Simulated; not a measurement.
# Eu: phonon dispersion

Eu (space group Im3̄m, No. 229); a = 4.383 Å. The phonons were computed with PBE from force constants that density-functional perturbation theory gave on 4 × 4 × 4 wavevectors (a plane-wave cutoff of 420 eV and 12 × 12 × 12 k-points), at the computed lattice constants. The density of states is smoothed a little.

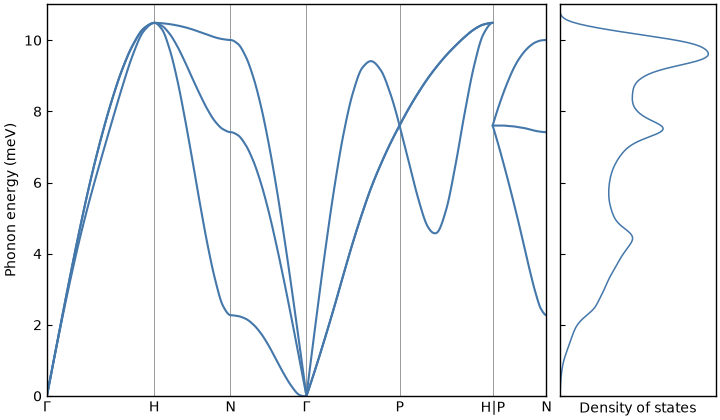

The highest frequency on these lines is 10.5 meV, at H. Next to Γ, towards H, the slopes of the three acoustic branches are 1.6, 1.7 and 1.7 km/s; these are the speeds of sound in that direction. At 300 K the thermal energy kT corresponds to 25.9 meV; the harmonic heat capacity then reaches 99 % of the classical 3R per mole of atoms. The zero-point energy comes to 10.3 meV per atom.

| point | frequencies (meV) |
| --- | --- |
| Γ | 0.0 (3×) |
| H | 10.5 (3×) |
| N | 2.3, 7.4, 10.0 |
| P | 7.6 (3×) |

The run is spin-polarised and ferromagnetic; other magnetic orders weren't compared here.

Measured cost: 7 min on 4 threads of Arm Neoverse V2, shared host (DFPT phonons and electron-phonon coupling, PBE, spin-polarised, Eu, 1 atom, k-mesh 12×12×12, cutoff 420 eV, q-mesh 4×4×4, dense mesh 16×16×16).
